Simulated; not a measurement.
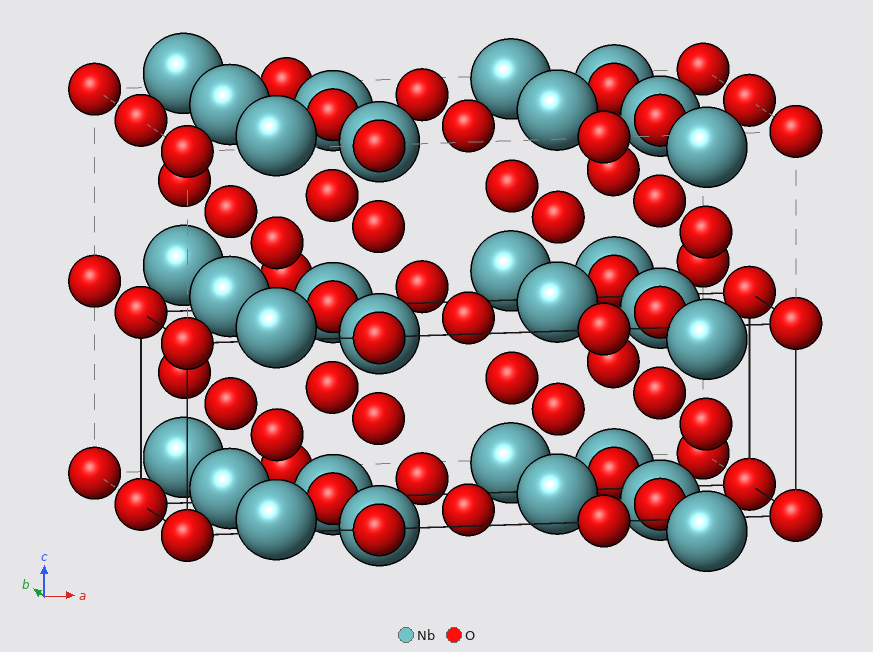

This spheres-only model is shown slightly off an axis. A block of 1×2×2 cells is shown, with one conventional unit cell in solid outline.

Nb₂O₅, space group C2/m (No. 12), a = 12.98 Å, b = 3.84 Å, c = 4.03 Å, α = 90.00°, β = 90.64°, γ = 90.00°.

Electronic-structure method: DFT PBE, scalar-relativistic, plane waves, PAW. Parameters: an energy cutoff of 420 eV, k-points about 0.21 Å⁻¹ apart, Gaussian smearing of 0.02 eV, no spin polarisation.

Metal or not?

A semiconductor at this level, with a gap of 2.34 eV, indirect; the smallest direct gap is 2.92 eV.

Starting structure: a structure listed in the Materials Project. Earlier steps of the study may have refined or changed the cell and positions. It was run through an electronic-structure code as a DFT input.

Cost: the run behind this (7 atoms in its input, 2 SCF iterations) needed 35 s of wall time on one thread of Intel Xeon Platinum 8488C (Sapphire Rapids), with a peak memory of 0.65 GiB. The host was shared with other jobs. The program was a development build.
